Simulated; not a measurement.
# HfSi₂: simulated valence spectra at two photon energies

HfSi₂, orthorhombic, space group Cmcm (No. 63), with a = 3.672 Å, b = 14.570 Å and c = 3.641 Å. Calculated with the PBE functional (a plane-wave cutoff of 420 eV and 10 × 10 × 10 k-points); the density of states was taken on 14 × 14 × 14 k-points. Each shell's density of states is weighted with its atomic cross section and broadened (Gaussian of 0.15 eV, Lorentzian of 0.1 eV growing by 0.08 eV per eV of depth).

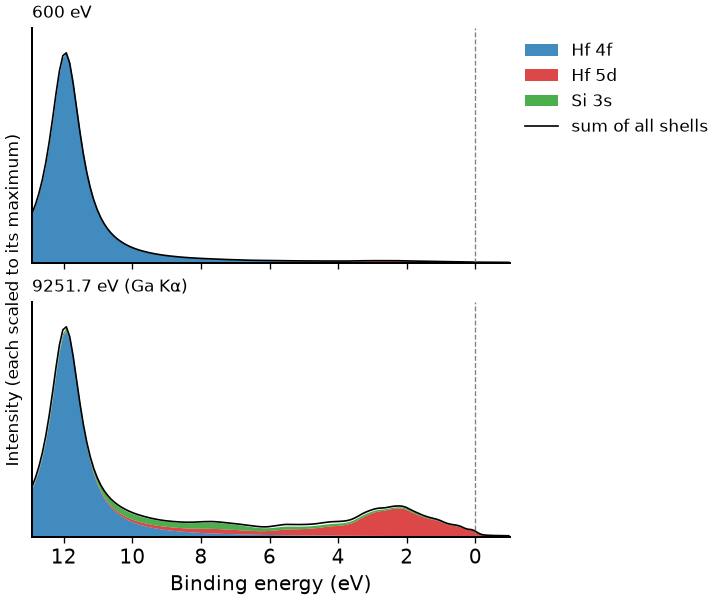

At 600 eV the plotted intensity is almost purely Hf 4f (98 %). At 9251.7 eV the plotted intensity is mainly Hf 4f (64 %) with Hf 5d (23 %). The share of Hf 5d grows the most on going to the higher photon energy. Between 600 and 9251.7 eV the cross section per electron falls by a factor of 15000 for Hf 4f and of 490 for Hf 5d.

Measured spectra hold satellites and a background too, and their peaks are shifted by self-energy effects. PBE puts filled localised shells such as Hf 4f too close to the Fermi level. Spin–orbit coupling is left out; it splits the Hf 4f level in two, over 1 eV apart. PBE also puts this level too high.

Cost of the run (SCF, states at listed k-points, bands and DOS, PBE, HfSi2, 6 atoms, k-mesh 10×10×10, cutoff 420 eV, dense mesh 14×14×14): 67 s of wall time on 2 threads of Arm Neoverse V1, shared host.
